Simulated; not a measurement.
# Thermal expansion of LiBr

LiBr in the cubic space group Fm3̄m; a = 5.310 Å. Computed with LDA phonons from Quantum ESPRESSO in the quasi-harmonic approximation.

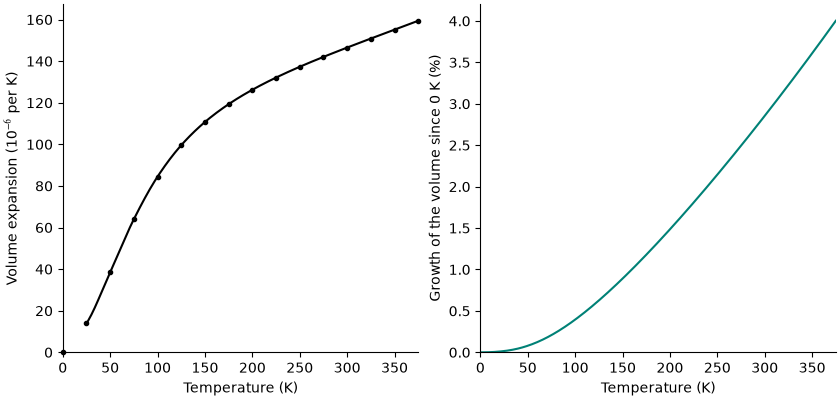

At 300 K the volume grows by 146.5 × 10⁻⁶ per kelvin, which is 48.8 × 10⁻⁶ for a length. From 0 to 375 K the volume grows by 4.00 % in all. The quasi-harmonic approximation behind this lets the phonons depend on the volume and on nothing else, which fails near melting.

Measured cost of this study's runs, whether or not they are used above (LDA, LiBr, cutoff 45 Ry), on shared hosts:

| program | run | atoms | k-mesh | supercell | hardware | runs | wall time |
| --- | --- | --- | --- | --- | --- | --- | --- |
| Quantum ESPRESSO's pw.x | SCF | 2 | 6×6×6 | – | 8 MPI ranks of Intel Xeon at 2.70GHz | 1 | 3.1 s |
| Quantum ESPRESSO's pw.x | cell relaxation | 2 | 8×8×8 | – | 8 MPI ranks of Intel Xeon at 2.70GHz | 1 | 12 s |
| Quantum ESPRESSO's pw.x | SCF | 2 | 8×8×8 | – | 8 MPI ranks of Intel Xeon at 2.70GHz | 6 | 3.2 to 4 s each |
| Quantum ESPRESSO's ph.x | phonons by linear response | 2 | 8×8×8 | – | 8 MPI ranks of Intel Xeon at 2.70GHz | 6 | 22 to 38 s each |
| Quantum ESPRESSO's pw.x | SCF | 54 in the unit cell | 2×2×2 | 3×3×3 | 4 MPI ranks of Intel Xeon at 2.70GHz | 7 | 12 to 17 min each |

Each time is that of one step. Some steps read the files of earlier runs, which need not all be listed here.

[This study's Quantum ESPRESSO runs used version 7.5.]
